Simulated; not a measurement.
# Neighbours in TlBr, shell by shell

TlBr in the cubic space group Fm3̄m; a = 6.424 Å. Cell and atoms were relaxed with LDA.

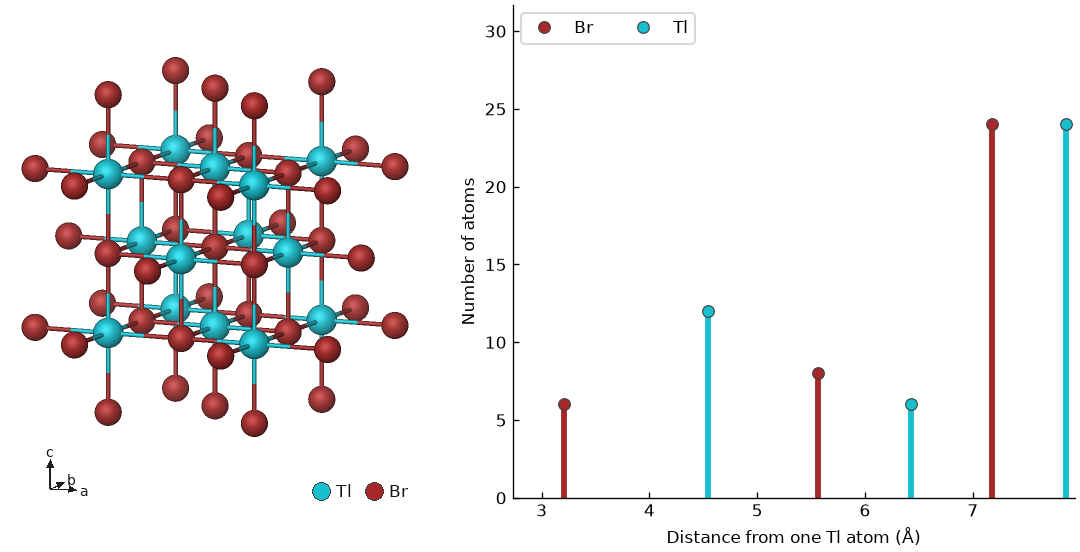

Counting outward from one Tl, the atoms come in shells: 6 Br at 3.21 Å, 12 Tl at 4.54 Å, 8 Br at 5.56 Å and 6 Tl at 6.42 Å. A pair distribution function has its peaks at these distances, each broadened by the atoms' motion. The nearest other Tl atoms lie 4.54 Å away, 1.41 times as far as the first shell.

| distance (Å) | element | atoms |
| --- | --- | --- |
| 3.212 | Br | 6 |
| 4.543 | Tl | 12 |
| 5.563 | Br | 8 |
| 6.424 | Tl | 6 |
| 7.182 | Br | 24 |
| 7.868 | Tl | 24 |

This is not the usual form of TlBr, which has the space group Pm3̄m.

Measured cost: 3.6 s on 2 threads of Intel Xeon Platinum 8488C (Sapphire Rapids), shared host (cell relaxation, LDA, TlBr, 2 atoms, k-mesh 8×8×8, cutoff 420 eV).
